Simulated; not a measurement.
# SiNi3: a relaxation

Aim: relax the cell and atoms of SiNi3.

Program: an electronic-structure code. Level of theory: DFT PBEsol, scalar-relativistic, plane waves, PAW. These are calculated values, not measurements.

### 1 The structure to begin with

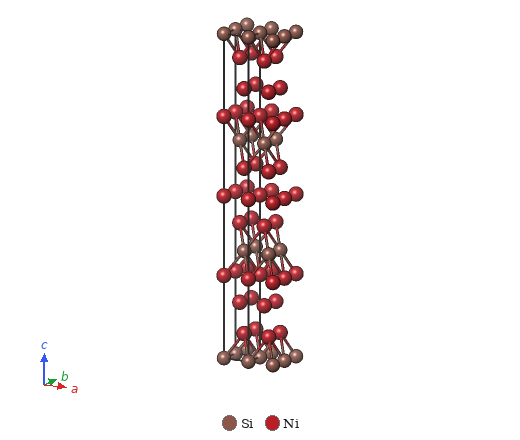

Start, viewed slightly off an axis; silicon brown, nickel red. 2×2×1 cells are drawn. Atoms on the faces are drawn again on the opposite ones. The cell drawn here is the conventional one.

Structure file:

```
Si Ni
1.0
     1.29280    0.74640    7.66199
    -1.29280    0.74640    7.66199
     0.00000   -1.49280    7.66199
Si Ni
1 3
Direct
  0.00000 0.00000 0.00000
  0.74527 0.74527 0.74527
  0.50000 0.50000 0.50000
  0.25473 0.25473 0.25473
```

Source of the structure: the Materials Project (structure only).

### 2 A first look at the start

Input file input.yaml:

```yaml
crystal:
  lattice:
    - [1.2928041287, 0.7464008117, 7.661989331]
    - [-1.2928041287, 0.7464008117, 7.661989331]
    - [0.0, -1.4928016234, 7.661989331]
  atoms:
    - { symbol: Si, position: [0.0, 0.0, 0.0] }
    - { symbol: Ni, position: [0.745267, 0.745267, 0.745267], spin: 2.0 }
    - { symbol: Ni, position: [0.5, 0.5, 0.5], spin: 2.0 }
    - { symbol: Ni, position: [0.254733, 0.254733, 0.254733], spin: 2.0 }
basis:
  ecutwfc: 420
kpoints:
  mp_grid: { grid: [12, 12, 12] }
hamiltonian:
  xc: pbesol
scf:
  occupations: { method: gaussian, width: 0.1 }
  lower_state_search: "off"
output:
  forces: true
  stress: true
  eigenvalues: true
  populations: true
magnetization:
  spin_polarized: true
```

On the command line:

```bash
> dft run input.yaml --threads 1 --pin off --max-ram 2560MiB --backend cpu --events-out ev --progress --plain --runs-dir out
```

The program printed (excerpt; [...] marks lines left out):

```text
Warning: RAYON_NUM_THREADS=1 ignored (pool sized by the plan → 1); use --threads N
[...]
Pseudopotentials: kind: paw
Pseudopotential: Si, paw, valence charge 4, recommended cutoff 420 eV (normal), Si.paw
Pseudopotential: Ni, paw, valence charge 18, recommended cutoff 420 eV (normal), Ni.paw
Functional definition: PBEsol
[...]
Crystal: 4 atoms, lattice volume = 44.361 Å³
Basis set: ecut = 420 eV, 889 PW (Γ), FFT grids on a1−a3, a2−a3, a3, exchange–correlation on 36×36×108 points (8 copies of the dense FFT grid, shifted against one another)
Bands: 39, of which v1, the nominal top of the filled ones, is band 29 counted from 1 (28 counted from 0)
Symmetry: 12 space group operations
Space group: R-3m (ITA 166), of the structure as read, at distance tolerance 3.5e-5 Å
Magnetic group: BNS 166.97 (UNI 1327), of the structure as read, at distance tolerance 3.5e-5 Å
k-points: 189 of 1728
[...]
Starting moments: Σ|m| = 6 μB on 3 of 4 sites
[...]
SCF iter   1: F=—  HF=-18036.157704 eV  |F-HF|=—  |Δ(HF+E_count)|=         —  Δρ=1.55e-1 (↑1.22e-1 ↓1.55e-1)  dr2=1.29e0  dr2_m=7.59e0  M=2.114 μB ∫|m|=2.567 μB  β_m=0.30  ethr=2.27e-3  ⟨swp⟩=1.1  Hψ=74482  notcnv=0
[...]
spin=Collinear: Kerker preconditioning applied to the charge; magnetization (m = ρ↑ − ρ↓) channel mixes plain (no charge-response kernel on spin).
[...]
SCF iter  17: F=-18037.209046 eV  HF=-18037.209046 eV  |F-HF|=1.70e-8  |Δ(HF+E_count)|=   2.02e-8  Δρ=3.83e-6 (↑1.93e-6 ↓3.83e-6)  dr2=1.80e-8  dr2_m=3.88e-10  M=0.484 μB ∫|m|=0.561 μB  ethr=1.72e-10  ⟨swp⟩=4.3  Hψ=44720  notcnv=0
[...]
SCF converged after 17 iterations
Magnetization: 0.4839 μB (29.2419 up, 28.7581 down)
Absolute magnetization: 0.5615 μB (∫|ρ↑−ρ↓|, with the PAW one-centre terms)
Spin contamination: 0.0159 ħ² per cell (⟨S²⟩ above its minimum at these occupations)
Per-site moments (μB) at R_I (Å): [(-0.0021234586248866138, 0.966750644366412), (0.07272880203968335, 0.9667506443664124), (0.37174976226099404, 1.0375179765380758), (0.0727288020396831, 0.966750644366412)]
Free energy (F): -18037.209046 eV
[...]
E sigma→0 (E₀):  -18037.198912 eV
Entropy (-TS):   -0.020267 eV (-5.067 meV/atom)
Fermi energy:    16.724471 eV
[...]
--- Forces (eV/Å), atoms counted from 1 ---
  atom   1  Si     0.00000000     0.00000000    -0.00000000
  atom   2  Ni     0.00000000     0.00000000    -0.06486542
  atom   3  Ni    -0.00000000     0.00000000     0.00000000
  atom   4  Ni     0.00000000    -0.00000000     0.06486542
[...]
--- Stress (GPa, compression-positive) ---
       -5.829064       0.000000       0.000000
        0.000000      -5.829064       0.000000
       -0.000000       0.000000      -7.192304
  P = ⅓ Tr σ = -6.2835 GPa (-62.835 kbar)
--- Band table (eV; the first three rows and the last of 378) ---
[...]
--- Löwdin populations: 4 sites ---
  site symbol       q [e]    m [muB]
     0     Si      4.1250    -0.0004
     1     Ni     17.6816     0.0706
     2     Ni     17.8062     0.3647
     3     Ni     17.6816     0.0706
  spilling = 0.012164 (of n_electrons = 58.000000)
```

Wall time 48 s (1 thread of Oxide Virtual Turin-like (Zen 5), shared host); peak memory 0.71 GiB.

Per atom:

```csv
atom,moment in the atom's sphere (μB),Löwdin electrons
Si1,0.00,4.12
Ni2,0.07,17.68
Ni3,0.37,17.81
Ni4,0.07,17.68
```

The Löwdin counts miss 0.71 of the 58 electrons, which the atomic orbitals do not span, so they are no charges.

The probe gives pressure -6.3 GPa, largest force 0.06 eV/Å, gap on this mesh none (metal). By this gap the next run takes a mesh of 18×18×18.

(Continued in part 2 of 2.)
